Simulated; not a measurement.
Input of the run:

```
crystal:
  lattice:
    - [3.6103770282, 0.0, 0.0]
    - [0.0, 5.1008303718, 0.0]
    - [0.0, 0.0, 56.2094205217]
  atoms:
    - { symbol: S, position: [0.25, 0.6326481571, 0.365638979] }
    - { symbol: S, position: [0.25, 0.2235730238, 0.3656776355] }
    - { symbol: Zr, position: [0.75, 0.4283282023, 0.3935687165] }
    - { symbol: S, position: [0.75, 0.9283398493, 0.4094013657] }
    - { symbol: S, position: [0.25, 0.4284088794, 0.4268831032] }
    - { symbol: Zr, position: [0.25, 0.9284205264, 0.4427157524] }
    - { symbol: S, position: [0.75, 0.1331757049, 0.4706068335] }
    - { symbol: S, position: [0.75, 0.7241005716, 0.4706454899] }
    - { symbol: S, position: [0.25, 0.6326481571, 0.5293545101] }
    - { symbol: S, position: [0.25, 0.2235730238, 0.5293931665] }
    - { symbol: Zr, position: [0.75, 0.4283282023, 0.5572842476] }
    - { symbol: S, position: [0.75, 0.9283398493, 0.5731168968] }
    - { symbol: S, position: [0.25, 0.4284088794, 0.5905986343] }
    - { symbol: Zr, position: [0.25, 0.9284205264, 0.6064312835] }
    - { symbol: S, position: [0.75, 0.1331757049, 0.6343223645] }
    - { symbol: S, position: [0.75, 0.7241005716, 0.634361021] }
  periodic: [true, true, false]
basis:
  ecutwfc: 420
kpoints:
  mp_grid: { grid: [8, 6, 1] }
  band_path:
    path:
      - [0, 0, 0]
      - [0.5, 0, 0]
      - [0.5, 0.5, 0]
      - [0, 0.5, 0]
      - [0, 0, 0]
      - [0.5, 0.5, 0]
    npoints: 8
hamiltonian:
  xc: pbe
  dispersion: d3bj
scf:
  occupations: { method: gaussian, width: 0.02 }
output:
  forces: true
  stress: true
  eigenvalues: true
relax:
  adjacent_minimum: "off"
  f_tol: 0.01
  max_steps: 50
  constraints: [{ sites: [0, 8], fix: xy }]
```

Launched with:
```bash
dft run input.yaml --threads 4 --pin off --max-ram 10240MiB --backend cpu --events-out ev --progress --plain --runs-dir out
```

What will the band structure look like? The path is Γ–X–S–Y–Γ–S.

A semiconductor. The gap along this path is 0.92 eV and direct: both edges lie at Γ. The top valence level at Γ is a single band, not degenerate (spin aside). The top valence band spans 1.1 eV and the lowest conduction band 2.3 eV. The direct gaps are 4.08 eV at X, 2.62 eV at S and 1.58 eV at Y.

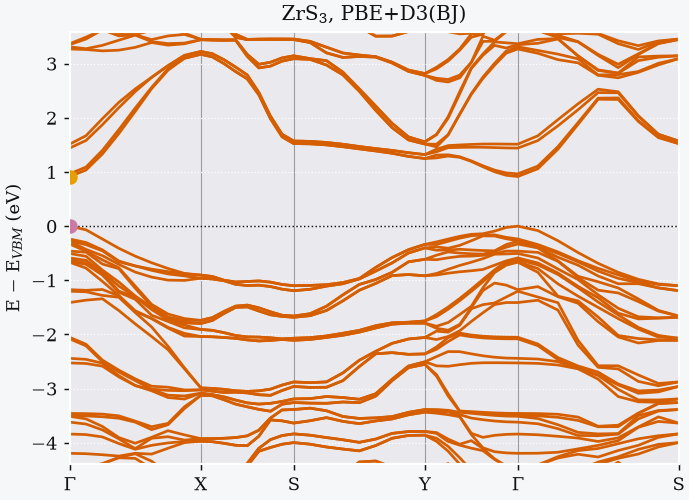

Band structure. Energies are counted from the top of the valence band.

Run time: the PBE+D3(BJ) relaxation behind this (16 atoms in its input) needed 5.2 min (wall time) on 4 threads of Arm Neoverse V1, with a peak memory of 3.2 GiB. The host was shared, and the program was a development build.
